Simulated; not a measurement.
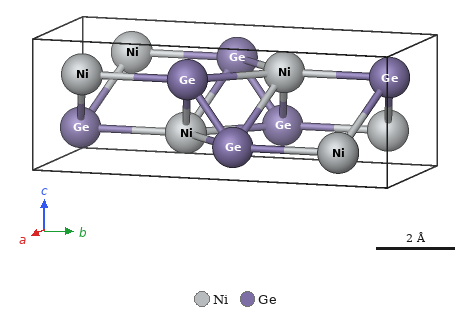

**Figure 1.** The starting structure (ball-and-stick view of the cell 2 times as large as that of the calculation, set on its symmetry axes, seen slightly off an axis). An atom can appear more than once, as a periodic image. Near neighbours in the periodic cell (some may lie outside the picture): Ni has 7 Ge at 2.73 to 2.87 Å; Ge has 2 Ge at 2.11 Å and 7 Ni at 2.73 to 2.87 Å.

Geometry relaxation, with input and output: NiGe (part 1 of 3)

- system: NiGe (Cmcm, 4 atoms in the cell)
- method: DFT PBEsol, scalar-relativistic, plane waves, PAW, no spin polarisation

The structure was made by swapping elements on the sites of another compound; it need not be a known phase. It belongs to a series of runs on one base structure; here: Ba -> Ni on all its sites, cell and atoms relaxed.

Input file
```yaml
crystal:
  lattice:
    - [2.0080566413, -4.8207666416, 0.0]
    - [2.0080566413, 4.8207666416, 0.0]
    - [0.0, 0.0, 3.4158286858]
  atoms:
    - { symbol: Ni, position: [0.8613302407, 0.1386697593, 0.75] }
    - { symbol: Ni, position: [0.1386697593, 0.8613302407, 0.25] }
    - { symbol: Ge, position: [0.564104632, 0.435895368, 0.75] }
    - { symbol: Ge, position: [0.435895368, 0.564104632, 0.25] }
basis:
  ecutwfc: 420
kpoints:
  mp_grid: { grid: [6, 6, 6] }
hamiltonian:
  xc: pbesol
scf:
  occupations: { method: gaussian, width: 0.1 }
output:
  forces: true
  stress: true
  eigenvalues: true
relax:
  adjacent_minimum: "off"
  f_tol: 0.05
  max_steps: 60
  cell: { stress_tol: 0.5 }
```

Machine: 1 thread of Arm Neoverse V1, 24 GiB of memory available, shared host.

Command:
```bash
dft run input.yaml --threads 1 --pin off --max-ram 2560MiB --backend cpu --events-out ev --progress --plain --runs-dir out
```

The program's output
```
Engine: dft, aarch64-unknown-linux-gnu
Pseudopotentials: kind: paw
Pseudopotential: Ni, paw, valence charge 18, recommended cutoff 420 eV (normal), Ni.paw
Pseudopotential: Ge, paw, valence charge 14, recommended cutoff 420 eV (normal), Ge.paw
Functional definition: PBEsol
  exchange = pbesol_x
  correlation = pbesol_c
Crystal: 4 atoms, lattice volume = 66.133 Å³
Basis set: ecut = 420 eV, 1301 PW (Γ), exchange–correlation on 72×72×48 points (8 copies of the dense FFT grid, shifted against one another)
Bands: 39, of which v1, the nominal top of the filled ones, is band 32 counted from 1 (31 counted from 0)
Symmetry: 8 space group operations
Space group: Cmcm (ITA 63), of the structure as read, at distance tolerance 4.0e-5 Å
k-points: 52 of 216
Non-local potential: Ni, projectors of the file, l = 0: 3, l = 1: 2, l = 2: 3, l = 3: 1
Non-local potential: Ge, projectors of the file, l = 0: 2, l = 1: 2, l = 2: 3, l = 3: 1
PAW form: soft (Blöchl's): semilocal exchange-correlation on the pseudo side does not see the compensation charge
PAW frozen core: Ni, regenerated for the run's functional, and the local potential with it (the file was generated under x = pbe(κ = 0.804, μ = 0.2195149727645171), c = pbe(β = 0.06672455060314922))
PAW frozen core: Ge, regenerated for the run's functional, and the local potential with it (the file was generated under x = pbe(κ = 0.804, μ = 0.2195149727645171), c = pbe(β = 0.06672455060314922))
PAW one-centre angular grid: Ni, 590 points (default); XC on 64 Gauss nodes
PAW one-centre angular grid: Ge, 590 points (default); XC on 64 Gauss nodes
Initial density: superposition of atomic densities (neutral atoms: chi_scale 0, normalization atom), corrected by the library's trained network
Initial wavefunctions: pseudopotential atomic-orbital guess
Functional: x = pbesol(κ = 0.804, μ = 0.12345679012345678), c = pbesol(β = 0.046)
SCF iter   1: F=—  HF=-20113.354553 eV  |F-HF|=—  |Δ(HF+E_count)|=         —  Δρ=1.26e-2  dr2=6.59e-2  ethr=1.77e-3  ⟨swp⟩=5.4  Hψ=7203  notcnv=0  defer=8
preconditioner: auto → Kerker (q_TF=auto, 2.713 Å⁻¹)  [metal: Δε(μ)=0.024 eV  Ē_g=16.008 eV  σ=0.100 eV  W_gap=0.13  n_scr=26 (ndim 8)  ℏωp=31.6 eV  f_vac=0.000  D(μ)=2.36/eV (n_scr^D=24)]
SCF iter   2: F=—  HF=-20113.345898 eV  |F-HF|=—  |Δ(HF+E_count)|=   8.66e-3  Δρ=3.65e-3  dr2=6.85e-3  ethr=1.03e-4  ⟨swp⟩=2.9  Hψ=4023  notcnv=0  defer=8
SCF iter   3: F=—  HF=-20113.345132 eV  |F-HF|=—  |Δ(HF+E_count)|=   7.66e-4  Δρ=9.53e-4  dr2=6.95e-4  ethr=1.07e-5  ⟨swp⟩=1.1  Hψ=1944  notcnv=0  defer=8
SCF iter   4: F=—  HF=-20113.345030 eV  |F-HF|=—  |Δ(HF+E_count)|=   1.02e-4  Δρ=3.00e-4  dr2=8.28e-5  ethr=1.09e-6  ⟨swp⟩=2.8  Hψ=3451  notcnv=0  defer=8
SCF iter   5: F=—  HF=-20113.345042 eV  |F-HF|=—  |Δ(HF+E_count)|=   1.20e-5  Δρ=2.20e-4  dr2=3.66e-5  ethr=1.29e-7  ⟨swp⟩=2.1  Hψ=3026  notcnv=0  defer=8
SCF iter   6: F=—  HF=-20113.345036 eV  |F-HF|=—  |Δ(HF+E_count)|=   6.44e-6  Δρ=4.66e-5  dr2=2.38e-6  ethr=5.73e-8  ⟨swp⟩=2.0  Hψ=2642  notcnv=0  defer=8
SCF iter   7: F=—  HF=-20113.345035 eV  |F-HF|=—  |Δ(HF+E_count)|=   2.73e-7  Δρ=2.27e-5  dr2=3.54e-7  ethr=3.72e-9  ⟨swp⟩=2.1  Hψ=2451  notcnv=0  defer=8
SCF iter   8: F=-20113.345035 eV  HF=-20113.345035 eV  |F-HF|=1.92e-8  |Δ(HF+E_count)|=   8.49e-8  Δρ=6.16e-6  dr2=3.68e-8  ethr=1.56e-10  ⟨swp⟩=7.7  Hψ=8613  notcnv=0
SCF 1 converged in 8 iterations: F = -20113.345035 eV  dr2 = 3.68e-8
  greatest PAW one-centre occupation: 1.002 electrons in one spin orbital (limit 2), on the Ni atom at site 1 (counted from 0), in its partial waves of l = 1
relax step   1: F+E_penalty+E_count = -20113.34503532 eV  Δ(F+E_penalty+E_count) = +0.000e0 eV  max|allowed force component| = 6.703e0 eV/Å  Δτ_max = 0.0000 Å  P = -1.489 GPa  Ω = 66.133 Å³  (8 SCF iters, dr2 threshold 1.00e-7 eV, accepted)
Crystal: 4 atoms, lattice volume = 60.565 Å³
Basis set: ecut = 420 eV, 1179 PW (Γ), exchange–correlation on 72×72×48 points (8 copies of the dense FFT grid, shifted against one another)
Initial density: handed on by an earlier stage of this run
Initial wavefunctions: those handed on with the density
iter 1 solved again at ethr=3.25e-4 eV; its pass at ethr=3.10e-3 eV (dr2=2.08e-1 eV) is discarded
SCF iter   1: F=—  HF=-20115.640463 eV  |F-HF|=—  |Δ(HF+E_count)|=         —  Δρ=1.74e-2  dr2=2.08e-1  ethr=3.25e-4  ⟨swp⟩=1.3  Hψ=11079  notcnv=0
preconditioner: auto → Kerker (q_TF=auto, 2.753 Å⁻¹)  [metal: Δε(μ)=0.028 eV  Ē_g=16.288 eV  σ=0.100 eV  W_gap=0.15  n_scr=26 (ndim 8)  ℏωp=33.1 eV  f_vac=0.000  D(μ)=3.82/eV (n_scr^D=40)]
SCF iter   2: F=—  HF=-20115.614619 eV  |F-HF|=—  |Δ(HF+E_count)|=   2.58e-2  Δρ=1.00e-2  dr2=9.62e-2  ethr=3.25e-4  ⟨swp⟩=1.4  Hψ=2073  notcnv=0
SCF iter   3: F=—  HF=-20115.593694 eV  |F-HF|=—  |Δ(HF+E_count)|=   2.09e-2  Δρ=2.08e-3  dr2=4.91e-3  ethr=1.50e-4  ⟨swp⟩=2.0  Hψ=3017  notcnv=0
SCF iter   4: F=—  HF=-20115.592473 eV  |F-HF|=—  |Δ(HF+E_count)|=   1.22e-3  Δρ=7.48e-4  dr2=3.42e-4  ethr=7.68e-6  ⟨swp⟩=2.0  Hψ=3491  notcnv=0
SCF iter   5: F=—  HF=-20115.592275 eV  |F-HF|=—  |Δ(HF+E_count)|=   1.98e-4  Δρ=3.89e-4  dr2=9.87e-5  ethr=5.35e-7  ⟨swp⟩=2.0  Hψ=2877  notcnv=0
SCF iter   6: F=—  HF=-20115.592255 eV  |F-HF|=—  |Δ(HF+E_count)|=   2.03e-5  Δρ=1.44e-4  dr2=1.33e-5  ethr=1.54e-7  ⟨swp⟩=2.0  Hψ=2982  notcnv=0
SCF iter   7: F=—  HF=-20115.592253 eV  |F-HF|=—  |Δ(HF+E_count)|=   1.38e-6  Δρ=3.92e-5  dr2=9.45e-7  ethr=2.08e-8  ⟨swp⟩=2.0  Hψ=2419  notcnv=0
SCF iter   8: F=-20115.592253 eV  HF=-20115.592253 eV  |F-HF|=3.68e-8  |Δ(HF+E_count)|=   2.44e-8  Δρ=1.26e-5  dr2=8.26e-8  ethr=6.25e-10  ⟨swp⟩=7.0  Hψ=9881  notcnv=0
SCF 2 converged in 8 iterations: F = -20115.592253 eV  dr2 = 8.26e-8
relax step   2: F+E_penalty+E_count = -20115.59225326 eV  Δ(F+E_penalty+E_count) = -2.247e0 eV  max|allowed force component| = 3.392e0 eV/Å  Δτ_max = 0.1762 Å  P = -6.888 GPa  Ω = 60.565 Å³  energy of the carried Pulay correction = +1.485e-3 eV  (8 SCF iters, dr2 threshold 4.00e-7 eV, accepted)
Crystal: 4 atoms, lattice volume = 53.664 Å³
Basis set: ecut = 420 eV, 1047 PW (Γ), exchange–correlation on 72×72×48 points (8 copies of the dense FFT grid, shifted against one another)
iter 1 solved again at ethr=5.08e-4 eV; its pass at ethr=3.10e-3 eV (dr2=3.25e-1 eV) is discarded
SCF iter   1: F=—  HF=-20116.515679 eV  |F-HF|=—  |Δ(HF+E_count)|=         —  Δρ=1.94e-2  dr2=3.29e-1  ethr=5.08e-4  ⟨swp⟩=1.9  Hψ=12177  notcnv=0
preconditioner: auto → Kerker (q_TF=auto, 2.810 Å⁻¹)  [metal: Δε(μ)=0.048 eV  Ē_g=16.869 eV  σ=0.100 eV  W_gap=0.26  n_scr=24 (ndim 8)  ℏωp=35.1 eV  f_vac=0.000  D(μ)=3.46/eV (n_scr^D=34)]
SCF iter   2: F=—  HF=-20116.470693 eV  |F-HF|=—  |Δ(HF+E_count)|=   4.50e-2  Δρ=1.15e-2  dr2=1.43e-1  ethr=5.08e-4  ⟨swp⟩=2.0  Hψ=2374  notcnv=0
SCF iter   3: F=—  HF=-20116.435815 eV  |F-HF|=—  |Δ(HF+E_count)|=   3.49e-2  Δρ=4.11e-3  dr2=7.94e-3  ethr=2.24e-4  ⟨swp⟩=2.6  Hψ=3370  notcnv=0
SCF iter   4: F=—  HF=-20116.434527 eV  |F-HF|=—  |Δ(HF+E_count)|=   1.29e-3  Δρ=1.42e-3  dr2=5.61e-4  ethr=1.24e-5  ⟨swp⟩=2.1  Hψ=3518  notcnv=0
SCF iter   5: F=—  HF=-20116.434429 eV  |F-HF|=—  |Δ(HF+E_count)|=   9.71e-5  Δρ=3.51e-4  dr2=1.07e-4  ethr=8.77e-7  ⟨swp⟩=2.4  Hψ=3677  notcnv=0
SCF iter   6: F=—  HF=-20116.434425 eV  |F-HF|=—  |Δ(HF+E_count)|=   4.68e-6  Δρ=1.59e-4  dr2=1.44e-5  ethr=1.67e-7  ⟨swp⟩=2.8  Hψ=3674  notcnv=0
SCF iter   7: F=—  HF=-20116.434424 eV  |F-HF|=—  |Δ(HF+E_count)|=   1.04e-6  Δρ=8.08e-5  dr2=4.01e-6  ethr=2.25e-8  ⟨swp⟩=2.1  Hψ=3131  notcnv=0
SCF iter   8: F=-20116.434420 eV  HF=-20116.434421 eV  |F-HF|=1.50e-7  |Δ(HF+E_count)|=   3.22e-6  Δρ=2.56e-5  dr2=2.14e-7  ethr=6.25e-10  ⟨swp⟩=6.9  Hψ=12586  notcnv=0
SCF 3 converged in 8 iterations: F = -20116.434420 eV  dr2 = 2.14e-7
relax step   3: F+E_penalty+E_count = -20116.43442039 eV  Δ(F+E_penalty+E_count) = -8.422e-1 eV  max|allowed force component| = 9.961e-1 eV/Å  Δτ_max = 0.1577 Å  P = +3.542 GPa  Ω = 53.664 Å³  energy of the carried Pulay correction = +3.519e-3 eV  (8 SCF iters, dr2 threshold 4.00e-7 eV, accepted)
Crystal: 4 atoms, lattice volume = 52.790 Å³
Basis set: ecut = 420 eV, 1029 PW (Γ), exchange–correlation on 72×72×48 points (8 copies of the dense FFT grid, shifted against one another)
iter 1 solved again at ethr=3.45e-4 eV; its pass at ethr=3.10e-3 eV (dr2=2.21e-1 eV) is discarded
SCF iter   1: F=—  HF=-20116.780271 eV  |F-HF|=—  |Δ(HF+E_count)|=         —  Δρ=1.99e-2  dr2=2.21e-1  ethr=3.45e-4  ⟨swp⟩=1.8  Hψ=11747  notcnv=0
preconditioner: auto → Kerker (q_TF=auto, 2.817 Å⁻¹)  [metal: Δε(μ)=0.018 eV  Ē_g=16.987 eV  σ=0.100 eV  W_gap=0.10  n_scr=24 (ndim 8)  ℏωp=35.4 eV  f_vac=0.000  D(μ)=2.96/eV (n_scr^D=26)]
SCF iter   2: F=—  HF=-20116.738620 eV  |F-HF|=—  |Δ(HF+E_count)|=   4.17e-2  Δρ=1.07e-2  dr2=9.06e-2  ethr=3.45e-4  ⟨swp⟩=2.1  Hψ=2795  notcnv=0
SCF iter   3: F=—  HF=-20116.713194 eV  |F-HF|=—  |Δ(HF+E_count)|=   2.54e-2  Δρ=2.50e-3  dr2=2.59e-3  ethr=1.42e-4  ⟨swp⟩=2.9  Hψ=3875  notcnv=0
SCF iter   4: F=—  HF=-20116.712847 eV  |F-HF|=—  |Δ(HF+E_count)|=   3.47e-4  Δρ=1.15e-3  dr2=5.07e-4  ethr=4.04e-6  ⟨swp⟩=2.3  Hψ=3722  notcnv=0
SCF iter   5: F=—  HF=-20116.712705 eV  |F-HF|=—  |Δ(HF+E_count)|=   1.42e-4  Δρ=3.43e-4  dr2=7.04e-5  ethr=7.92e-7  ⟨swp⟩=2.2  Hψ=3400  notcnv=0
SCF iter   6: F=—  HF=-20116.712705 eV  |F-HF|=—  |Δ(HF+E_count)|=   3.66e-8  Δρ=1.57e-4  dr2=1.11e-5  ethr=1.10e-7  ⟨swp⟩=2.0  Hψ=3417  notcnv=0
SCF iter   7: F=—  HF=-20116.712700 eV  |F-HF|=—  |Δ(HF+E_count)|=   4.99e-6  Δρ=5.59e-5  dr2=1.36e-6  ethr=1.74e-8  ⟨swp⟩=2.0  Hψ=3366  notcnv=0
SCF iter   8: F=-20116.712699 eV  HF=-20116.712699 eV  |F-HF|=4.57e-8  |Δ(HF+E_count)|=   6.17e-7  Δρ=1.61e-5  dr2=1.54e-7  ethr=6.25e-10  ⟨swp⟩=8.2  Hψ=11560  notcnv=0
SCF 4 converged in 8 iterations: F = -20116.712699 eV  dr2 = 1.54e-7
relax step   4: F+E_penalty+E_count = -20116.71269920 eV  Δ(F+E_penalty+E_count) = -2.783e-1 eV  max|allowed force component| = 9.267e-1 eV/Å  Δτ_max = 0.1103 Å  P = +3.530 GPa  Ω = 52.790 Å³  energy of the carried Pulay correction = +3.793e-3 eV  (8 SCF iters, dr2 threshold 4.00e-7 eV, accepted)
Crystal: 4 atoms, lattice volume = 51.960 Å³
Basis set: ecut = 420 eV, 1015 PW (Γ), exchange–correlation on 72×72×48 points (8 copies of the dense FFT grid, shifted against one another)
iter 1 solved again at ethr=8.96e-4 eV; its pass at ethr=3.10e-3 eV (dr2=5.74e-1 eV) is discarded
SCF iter   1: F=—  HF=-20117.321679 eV  |F-HF|=—  |Δ(HF+E_count)|=         —  Δρ=3.18e-2  dr2=5.72e-1  ethr=8.96e-4  ⟨swp⟩=1.4  Hψ=12178  notcnv=0
preconditioner: auto → Kerker (q_TF=auto, 2.825 Å⁻¹)  [metal: Δε(μ)=0.045 eV  Ē_g=17.147 eV  σ=0.100 eV  W_gap=0.25  n_scr=20 (ndim 8)  ℏωp=35.7 eV  f_vac=0.000  D(μ)=2.69/eV (n_scr^D=26)]
SCF iter   2: F=—  HF=-20117.215936 eV  |F-HF|=—  |Δ(HF+E_count)|=   1.06e-1  Δρ=1.67e-2  dr2=2.23e-1  ethr=8.93e-4  ⟨swp⟩=3.0  Hψ=4199  notcnv=0
SCF iter   3: F=—  HF=-20117.152971 eV  |F-HF|=—  |Δ(HF+E_count)|=   6.30e-2  Δρ=3.32e-3  dr2=7.63e-3  ethr=3.49e-4  ⟨swp⟩=3.1  Hψ=3632  notcnv=0  defer=9
SCF iter   4: F=—  HF=-20117.152784 eV  |F-HF|=—  |Δ(HF+E_count)|=   1.88e-4  Δρ=1.63e-3  dr2=7.64e-4  ethr=1.19e-5  ⟨swp⟩=2.1  Hψ=3919  notcnv=0  defer=9
SCF iter   5: F=—  HF=-20117.152513 eV  |F-HF|=—  |Δ(HF+E_count)|=   2.71e-4  Δρ=5.76e-4  dr2=1.33e-4  ethr=1.19e-6  ⟨swp⟩=2.1  Hψ=3571  notcnv=0  defer=9
SCF iter   6: F=—  HF=-20117.152471 eV  |F-HF|=—  |Δ(HF+E_count)|=   4.13e-5  Δρ=2.42e-4  dr2=2.59e-5  ethr=2.08e-7  ⟨swp⟩=2.7  Hψ=3751  notcnv=0  defer=9
SCF iter   7: F=—  HF=-20117.152464 eV  |F-HF|=—  |Δ(HF+E_count)|=   7.80e-6  Δρ=1.15e-4  dr2=4.42e-6  ethr=4.05e-8  ⟨swp⟩=2.4  Hψ=3535  notcnv=0  defer=9
SCF iter   8: F=-20117.152463 eV  HF=-20117.152463 eV  |F-HF|=1.49e-7  |Δ(HF+E_count)|=   7.63e-7  Δρ=2.39e-5  dr2=3.20e-7  ethr=6.25e-10  ⟨swp⟩=9.7  Hψ=13737  notcnv=0
SCF 5 converged in 8 iterations: F = -20117.152463 eV  dr2 = 3.20e-7
relax step   5: F+E_penalty+E_count = -20117.15246267 eV  Δ(F+E_penalty+E_count) = -4.398e-1 eV  max|allowed force component| = 8.536e-1 eV/Å  Δτ_max = 0.1950 Å  P = +4.126 GPa  Ω = 51.960 Å³  energy of the carried Pulay correction = +4.058e-3 eV  (8 SCF iters, dr2 threshold 4.00e-7 eV, accepted)
Crystal: 4 atoms, lattice volume = 51.892 Å³
Basis set: ecut = 420 eV, 1025 PW (Γ), exchange–correlation on 72×72×48 points (8 copies of the dense FFT grid, shifted against one another)
iter 1 solved again at ethr=7.20e-4 eV; its pass at ethr=3.10e-3 eV (dr2=4.61e-1 eV) is discarded
```

Run time: the PBEsol cell relaxation behind this (4 atoms in its input) took 2.1 min (wall time) on one thread of Arm Neoverse V1. The machine was shared, so the time is rough. The program was a development build.
